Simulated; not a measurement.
# The band structure of PbI₂

PbI₂ in the hexagonal space group P6₃mc; a = 4.557 Å and c = 13.958 Å. The bands below were calculated with the LDA functional (a plane-wave cutoff of 420 eV and 6 × 6 × 2 k-points). Dots are the computed points. Zero is the top of the valence band.

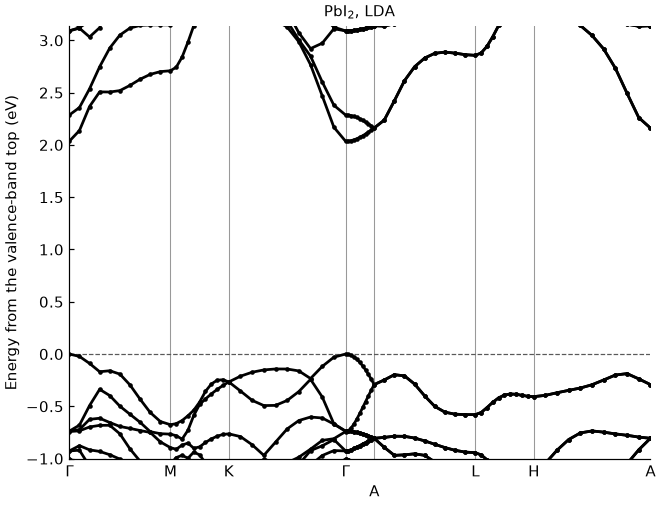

Both band edges lie at Γ on this path. The gap is 2.04 eV and direct on this path, to within 0.01 eV. LDA as a rule gives too small a gap, so the measured one is probably larger. The run leaves out spin–orbit coupling, which for Pb and I splits and shifts bands noticeably.

Run time: 19 s on 1 × NVIDIA H100 80GB HBM3 (shared by up to 6 runs) with 3 threads of AMD EPYC 7R13 (Zen 3), shared host (SCF and bands, LDA, PbI2, 6 atoms, k-mesh 6×6×2, cutoff 420 eV).
